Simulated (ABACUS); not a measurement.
Run report: Nb, band-structure run

System: Nb (Im-3m, 1 atom in the cell).
Method: Kohn-Sham DFT of a periodic cell, TASK, SG15 ONCV 1.2 PBE, no spin polarisation (ABACUS 3.10.1).

The structure derives from an entry of the Crystallography Open Database. It belongs to a series of runs on one base structure; here: bands on the converged density.

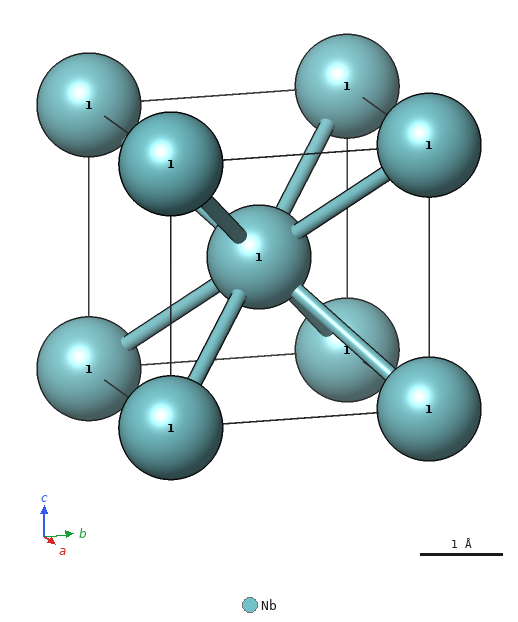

Figure 1. The structure (ball-and-stick view of the cell 2 times as large as that of the calculation, set on its symmetry axes, seen slightly off an axis; atoms are numbered from 1 in the order of the input).

Input file
```
INPUT_PARAMETERS
suffix              Nb
calculation         nscf
basis_type          pw
pseudo_dir          ./
symmetry            -1
dft_functional      MGGA_X_TASK+LDA_C_PW
ecutwfc             95.0
pseudo_rcut         10
nspin               1
nbands              17
ks_solver           dav
smearing_method     fd
smearing_sigma      0.00367493
scf_thr             1e-08
scf_nmax            100
mixing_type         broyden
mixing_beta         0.7
mixing_tau          1
init_chg            file
pw_diag_thr         1e-07
out_band            1
kpar                4
```

File STRU
```
ATOMIC_SPECIES
Nb 92.9064 Nb_ONCV_PBE-1.2.upf

LATTICE_CONSTANT
1.8897261246

LATTICE_VECTORS
-1.6639500000 1.6639500000 1.6639500000
1.6639500000 -1.6639500000 1.6639500000
1.6639500000 1.6639500000 -1.6639500000

ATOMIC_POSITIONS
Direct

Nb
0.0
1
0.0000000000 0.0000000000 0.0000000000 1 1 1
```

File KPT
```
K_POINTS
8
Line
0.00000000 0.00000000 0.00000000 10 // G
0.50000000 -0.50000000 0.50000000 10 // H
0.00000000 0.00000000 0.50000000 10 // N
0.00000000 0.00000000 0.00000000 10 // G
0.25000000 0.25000000 0.25000000 10 // P
0.50000000 -0.50000000 0.50000000 1 // H
0.25000000 0.25000000 0.25000000 10 // P
0.00000000 0.00000000 0.50000000 1 // N
```

Hardware: 4 threads of Intel Xeon @ 2.50GHz (Skylake/Cascade Lake), 16 GiB of memory available, shared host.

Command:
```bash
OMP_NUM_THREADS=1 mpirun -np 4 abacus > log
```

What the program printed
```
ABACUS v3.10.1

               Atomic-orbital Based Ab-initio Computation at UStc

 ------------------------------------------------------------------------------------

 READING GENERAL INFORMATION
                           global_out_dir = OUT.Nb/
                           global_in_card = INPUT
                               pseudo_dir = ./
                              orbital_dir =
                                    DSIZE = 4
                                    GSIZE = 1

 READING UNITCELL INFORMATION
                                    ntype = 1
                  lattice constant (Bohr) = 1.88973
              lattice constant (Angstrom) = 1

 READING ATOM TYPE 1
                               atom label = Nb
                      L=0, number of zeta = 1
                      L=1, number of zeta = 1
                      L=2, number of zeta = 1
             number of atom for this type = 1

                        TOTAL ATOM NUMBER = 1
DIRECT COORDINATES
    atom                   x                   y                   z     mag                  vx                  vy                  vz
taud_Nb1            0.0000000000        0.0000000000        0.0000000000  0.0000        0.0000000000        0.0000000000        0.0000000000

                          Volume (Bohr^3) = 124.359
                             Volume (A^3) = 18.4281

 Lattice vectors: (Cartesian coordinate: in unit of a_0)
             -1.66395            +1.66395            +1.66395
             +1.66395            -1.66395            +1.66395
             +1.66395            +1.66395            -1.66395
 Reciprocal vectors: (Cartesian coordinate: in unit of 2 pi/a_0)
                   +0            +0.30049            +0.30049
             +0.30049                  +0            +0.30049
             +0.30049            +0.30049                  +0
 The esolver type has been set to : ksdft_pw

                PAO radial cut off (Bohr) = 10

 Read in pseudopotential file is Nb_ONCV_PBE-1.2.upf
                     pseudopotential type = NC
          exchange-correlation functional = PBE
                 nonlocal core correction = 0
                        valence electrons = 13
                                     lmax = 2
                           number of zeta = 0
                     number of projectors = 6
                           L of projector = 0
                           L of projector = 0
                           L of projector = 1
                           L of projector = 1
                           L of projector = 2
                           L of projector = 2
 XC functional updated to : MGGA_X_TASK+LDA_C_PW
          exchange-correlation functional = MGGA_X_TASK+LDA_C_PW
     initial pseudo atomic orbital number = 0

 SETUP THE ELECTRONS NUMBER
            electron number of element Nb = 13
      total electron number of element Nb = 13
            AUTOSET number of electrons:  = 13
                           occupied bands = 7
                                   NBANDS = 17
                                   NLOCAL = 9

%%%%%%%%%%%%%%%%%%%%%%%%%%%%%%%%%%%%%%%%%%%%%%%%%%%%%%%%%%%%%%%%%%%%%%%%%%%%%%%%%%%%%%%%%%%%%%%%%%%%%%%%%%
 Warning: the number of valence electrons in pseudopotential > 5 for Nb: [Kr] 4d4 5s1
 Pseudopotentials with additional electrons can yield (more) accurate outcomes, but may be less efficient.
 If you're confident that your chosen pseudopotential is appropriate, you can safely ignore this warning.
%%%%%%%%%%%%%%%%%%%%%%%%%%%%%%%%%%%%%%%%%%%%%%%%%%%%%%%%%%%%%%%%%%%%%%%%%%%%%%%%%%%%%%%%%%%%%%%%%%%%%%%%%%

 SETUP THE PLANE WAVE BASIS
 energy cutoff for charge/potential (unit:Ry) = 380
            fft grid for charge/potential = [ 36, 36, 36 ]
                        fft grid division = [ 1, 1, 1 ]
        big fft grid for charge/potential = [ 36, 36, 36 ]
                                     nbxx = 46656
                                     nrxx = 46656

 SETUP PLANE WAVES FOR CHARGE/POTENTIAL
                    number of plane waves = 15587
                         number of sticks = 841

 PARALLEL PW FOR CHARGE/POTENTIAL
     PROC   COLUMNS(POT)             PW
        1            841          15587
 --------------- sum -------------------
        1            841          15587
                            number of |g| = 176
                                  max |g| = 34.1312
                                  min |g| = 0

----------- Double Check Mixing Parameters Begin ------------
mixing_type: broyden
mixing_beta: 0.7
mixing_gg0: 1
mixing_gg0_min: 0.1
mixing_ndim: 8
----------- Double Check Mixing Parameters End ------------

 SETUP K-POINTS
                                    nspin = 1
                                   nkstot = 62
K-POINTS DIRECT COORDINATES
 KPOINTS    DIRECT_X    DIRECT_Y    DIRECT_Z  WEIGHT
       1  0.00000000  0.00000000  0.00000000  1.0000
       2  0.05000000 -0.05000000  0.05000000  1.0000
       3  0.10000000 -0.10000000  0.10000000  1.0000
       4  0.15000000 -0.15000000  0.15000000  1.0000
       5  0.20000000 -0.20000000  0.20000000  1.0000
       6  0.25000000 -0.25000000  0.25000000  1.0000
       7  0.30000000 -0.30000000  0.30000000  1.0000
       8  0.35000000 -0.35000000  0.35000000  1.0000
       9  0.40000000 -0.40000000  0.40000000  1.0000
      10  0.45000000 -0.45000000  0.45000000  1.0000
      11  0.50000000 -0.50000000  0.50000000  1.0000
      12  0.45000000 -0.45000000  0.50000000  1.0000
      13  0.40000000 -0.40000000  0.50000000  1.0000
      14  0.35000000 -0.35000000  0.50000000  1.0000
      15  0.30000000 -0.30000000  0.50000000  1.0000
      16  0.25000000 -0.25000000  0.50000000  1.0000
      17  0.20000000 -0.20000000  0.50000000  1.0000
      18  0.15000000 -0.15000000  0.50000000  1.0000
      19  0.10000000 -0.10000000  0.50000000  1.0000
      20  0.05000000 -0.05000000  0.50000000  1.0000
      21  0.00000000  0.00000000  0.50000000  1.0000
      22  0.00000000  0.00000000  0.45000000  1.0000
      23  0.00000000  0.00000000  0.40000000  1.0000
      24  0.00000000  0.00000000  0.35000000  1.0000
      25  0.00000000  0.00000000  0.30000000  1.0000
      26  0.00000000  0.00000000  0.25000000  1.0000
      27  0.00000000  0.00000000  0.20000000  1.0000
      28  0.00000000  0.00000000  0.15000000  1.0000
      29  0.00000000  0.00000000  0.10000000  1.0000
      30  0.00000000  0.00000000  0.05000000  1.0000
[... 32 further k points ...]

           k-point number in this process = 16
       minimum distributed K point number = 15

[... K-POINTS CARTESIAN COORDINATES: 16 rows ...]

[... K-POINTS DIRECT COORDINATES: 16 rows ...]

 SETUP PLANE WAVES FOR WAVE FUNCTIONS
     energy cutoff for wavefunc (unit:Ry) = 95
              fft grid for wave functions = [ 36, 36, 36 ]
                    number of plane waves = 2587
                         number of sticks = 261

 PARALLEL PW FOR WAVE FUNCTIONS
     PROC   COLUMNS(POT)             PW
        1            261           2587
 --------------- sum -------------------
        1            261           2587

 SETUP NONLOCAL PSEUDOPOTENTIALS IN PLANE WAVE BASIS
 Nb non-local projectors:
 projector 1 L=0
 projector 2 L=0
 projector 3 L=1
 projector 4 L=1
 projector 5 L=2
 projector 6 L=2
      TOTAL NUMBER OF NONLOCAL PROJECTORS = 18

 Init Non-Local PseudoPotential table :
 Init Non-Local-Pseudopotential done.

                                     npwx = 1961

 -------------------------------------------
 NONSELF-CONSISTENT
 -------------------------------------------
                                 init_chg = file
 try to read charge from file
 Read in the charge density: OUT.Nb//Nb-CHARGE-DENSITY.restart
 try to read kinetic energy density from file
 Read in the kinetic energy density: OUT.Nb//Nb-TAU-DENSITY.restart

 PW ALGORITHM --------------- ION=   1  ELEC=   1--------------------------------
 k(1/62) Iter steps (avg)=17 threshold=1e-07
 k(2/62) Iter steps (avg)=21 threshold=1e-07
 k(3/62) Iter steps (avg)=16 threshold=1e-07
 k(4/62) Iter steps (avg)=17 threshold=1e-07
 k(5/62) Iter steps (avg)=22 threshold=1e-07
 k(6/62) Iter steps (avg)=19 threshold=1e-07
 k(7/62) Iter steps (avg)=21 threshold=1e-07
 k(8/62) Iter steps (avg)=16 threshold=1e-07
 k(9/62) Iter steps (avg)=18 threshold=1e-07
 k(10/62) Iter steps (avg)=21 threshold=1e-07
 k(11/62) Iter steps (avg)=18 threshold=1e-07
 k(12/62) Iter steps (avg)=30 threshold=1e-07
 k(13/62) Iter steps (avg)=23 threshold=1e-07
 k(14/62) Iter steps (avg)=20 threshold=1e-07
 k(15/62) Iter steps (avg)=17 threshold=1e-07
 k(16/62) Iter steps (avg)=16 threshold=1e-07
[... levels at 16 k points of this process ...]

 Density error is 0.00000000000
                          Error Threshold = 1.00000000000e-07
----------------------------------------------------------
     Energy           Rydberg                 eV
----------------------------------------------------------
 E_KohnSham     -112.7915067865      -1534.6071783016
 E_KS(sigma->0) -112.7908143542      -1534.5977572778
 E_Harris       -112.7915067865      -1534.6071783016
 E_band         -4.5268876762        -61.5914666027
 E_one_elec     -17.4307176639       -237.1570804586
 E_Hartree      14.6977592731        199.9732739459
 E_xc           -12.2597237866       -166.8020994035
 E_Ewald        -97.7974397446       -1330.6024303378
 E_entropy(-TS) -0.0013848645        -0.0188420476
 E_descf        0.0000000000         0.0000000000
 E_exx          0.0000000000         0.0000000000
 E_Fermi        1.6205290802         22.0484292651
----------------------------------------------------------

 charge density convergence is achieved
 final etot is -1534.6071783 eV
 EFERMI = 22.048429265 eV

 STATE ENERGY(eV) AND OCCUPATIONS    NSPIN == 1
 1/16 kpoint (Cartesian) = 0.0000 0.0000 0.0000 (1961 pws)
       1       -39.7846      0.0322581
       2       -12.1177      0.0322581
       3       -12.1177      0.0322581
       4       -12.1177      0.0322581
       5        13.5196      0.0322581
       6        22.0990     0.00859939
       7        22.0990     0.00859939
       8        22.0990     0.00859939
       9        25.5717    8.05210e-33
      10        25.5717    8.05210e-33
      11        38.4271        0.00000
      12        38.4271        0.00000
      13        38.4271        0.00000
      14        51.1332        0.00000
      15        51.1332        0.00000
      16        56.0568        0.00000
      17        56.0568        0.00000

 2/16 kpoint (Cartesian) = 0.0000 0.030049 0.0000 (1941 pws)
       1       -39.7679      0.0322581
       2       -12.1864      0.0322581
       3       -12.1449      0.0322581
       4       -12.1449      0.0322581
       5        13.7757      0.0322581
       6        22.0575      0.0146682
       7        22.0575      0.0146682
       8        22.2072     0.00129425
       9        25.1739    2.29620e-29
      10        25.6995    6.25416e-34
      11        38.7465        0.00000
      12        38.8608        0.00000
      13        38.8609        0.00000
      14        48.9326        0.00000
      15        51.6043        0.00000
      16        55.6973        0.00000
      17        55.6973        0.00000

 3/16 kpoint (Cartesian) = 0.0000 0.060098 0.0000 (1949 pws)
       1       -39.7200      0.0322581
       2       -12.3725      0.0322581
       3       -12.2245      0.0322581
       4       -12.2245      0.0322581
       5        14.5028      0.0322581
       6        21.9819      0.0255138
       7        21.9819      0.0255138
       8        22.5277    2.21781e-06
       9        24.1455    1.96498e-20
      10        26.0535    5.26096e-37
      11        39.5386        0.00000
      12        40.0783        0.00000
      13        40.0783        0.00000
      14        45.3999        0.00000
      15        53.0093        0.00000
      16        54.4106        0.00000
      17        54.4106        0.00000

 4/16 kpoint (Cartesian) = 0.0000 0.090147 0.0000 (1950 pws)
       1       -39.6472      0.0322581
       2       -12.6247      0.0322581
       3       -12.3500      0.0322581
       4       -12.3500      0.0322581
       5        15.5792      0.0322581
       6        21.9830      0.0253940
       7        21.9830      0.0253940
       8        22.8007    9.42190e-09
       9        23.0482    6.68232e-11
      10        26.5346    3.48473e-41
      11        40.5115        0.00000
      12        41.8116        0.00000
      13        41.8116        0.00000
      14        42.2124        0.00000
      15        52.3399        0.00000
      16        52.3399        0.00000
      17        55.2959        0.00000

 5/16 kpoint (Cartesian) = 0.0000 0.12020 0.0000 (1950 pws)
       1       -39.5589      0.0322581
       2       -12.8823      0.0322581
       3       -12.5106      0.0322581
       4       -12.5106      0.0322581
       5        16.7991      0.0322581
       6        21.3884      0.0322580
       7        22.1714     0.00253967
       8        22.1714     0.00253967
       9        23.7460    5.80146e-17
      10        26.9689    5.89175e-45
      11        39.9711        0.00000
      12        41.4850        0.00000
      13        43.3367        0.00000
      14        43.3367        0.00000
      15        50.5655        0.00000
      16        50.5655        0.00000
      17        56.7924        0.00000

 6/16 kpoint (Cartesian) = 0.0000 0.15024 0.0000 (1934 pws)
       1       -39.4654      0.0322581
       2       -13.0953      0.0322581
       3       -12.6914      0.0322581
       4       -12.6914      0.0322581
       5        17.8454      0.0322581
       6        20.0600      0.0322581
       7        22.6244    3.20781e-07
       8        22.6244    3.20781e-07
       9        24.5848    3.00579e-24
      10        27.2556    1.90559e-47
      11        39.0972        0.00000
      12        42.3948        0.00000
      13        42.9640        0.00000
      14        42.9640        0.00000
      15        51.0010        0.00000
      16        51.0010        0.00000
      17        54.9168        0.00000

[... levels at 10 further k points ...]

 --------------------------------------------
 !FINAL_ETOT_IS -1534.607178301555 eV
 --------------------------------------------

 Output bands in file: OUT.Nb/BANDS_1.dat
```

Standard output
```
ABACUS v3.10.1

               Atomic-orbital Based Ab-initio Computation at UStc

 dft_functional readin is: MGGA_X_TASK+LDA_C_PW
 dft_functional in pseudopot file is: PBE
 Please make sure this is what you need

%%%%%%%%%%%%%%%%%%%%%%%%%%%%%%%%%%%%%%%%%%%%%%%%%%%%%%%%%%%%%%%%%%%%%%%%%%%%%%%%%%%%%%%%%%%%%%%%%%%%%%%%%
 Warning: the number of valence electrons in pseudopotential > 5 for Nb: [Kr] 4d4 5s1
 Pseudopotentials with additional electrons can yield (more) accurate outcomes, but may be less efficient.
 If you're confident that your chosen pseudopotential is appropriate, you can safely ignore this warning.
%%%%%%%%%%%%%%%%%%%%%%%%%%%%%%%%%%%%%%%%%%%%%%%%%%%%%%%%%%%%%%%%%%%%%%%%%%%%%%%%%%%%%%%%%%%%%%%%%%%%%%%%%

 UNIFORM GRID DIM        : 36 * 36 * 36
 UNIFORM GRID DIM(BIG)   : 36 * 36 * 36
func,idMGGA_X_TASK 707
func,idLDA_C_PW 12
 ---------------------------------------------------------
 ---------------------------------------------------------
 SPIN    KPOINTS         PROCESSORS  THREADS
 1       62              4           4
 ---------------------------------------------------------
 Use plane wave basis
 ---------------------------------------------------------
 ELEMENT NATOM       XC
 Nb      1
 ---------------------------------------------------------
 Initial plane wave basis and FFT box
 ---------------------------------------------------------
 -------------------------------------------
 NONSELF-CONSISTENT :
 -------------------------------------------
 START CHARGE      : file
 ITER       ETOT/eV          EDIFF/eV         DRHO         DKIN     TIME/s
 DA1     -1.53460718e+03   0.00000000e+00   0.0000e+00   0.0000e+00  28.50
```

Summary

| quantity | value |
| --- | --- |
| outcome | converged |
| space group (tolerance 0.01 Å) | Im-3m (229) |
| electrons treated | 13 |
| Fermi energy of the self-consistent step | 21.180 eV |
| wall time | 29 s (CPU time 1.9 min) |
| peak memory | 0.36 GiB |
